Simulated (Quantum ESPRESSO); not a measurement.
# Structure of MnSe

MnSe, cubic, space group F4̄3m (No. 216), a = 5.947 Å. The picture shows the structure after relaxing cell and atoms with PBE in Quantum ESPRESSO.

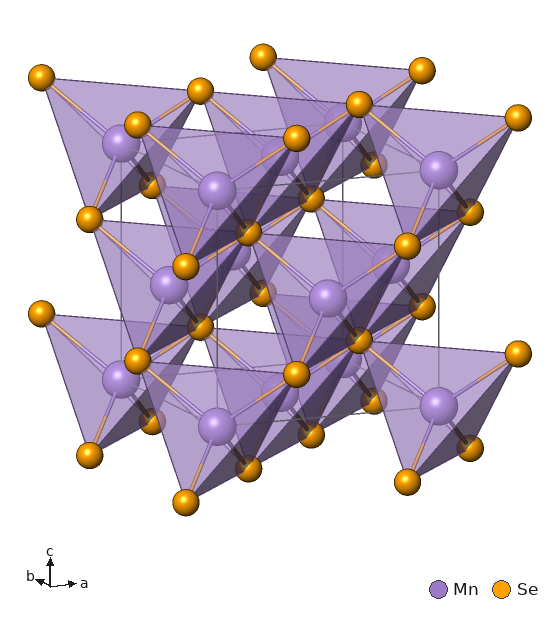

The Mn atoms sit inside the shaded polyhedra. The frame is the conventional cell. Atoms beyond the cell are drawn where they complete the neighbours of those inside.

Around each Mn lie four Se, at the corners of a regular tetrahedron, 2.58 Å away. The MnSe₄ tetrahedra share corners with one another. Each Se is bound to four Mn. The bonds link all atoms into one three-dimensional net.

The conventional cell holds 4 formula units in 210.3 Å³, which makes a density of 4.23 g/cm³.

The run (Quantum ESPRESSO's pw.x, cell relaxation, PBE, spin-polarised, MnSe, 2 atoms, k-mesh 10×10×10, cutoff 884.4 eV) took 97 s on 4 MPI ranks of AMD EPYC 9R45 (Zen 5), shared host.

[This study's Quantum ESPRESSO runs used version 7.5.]
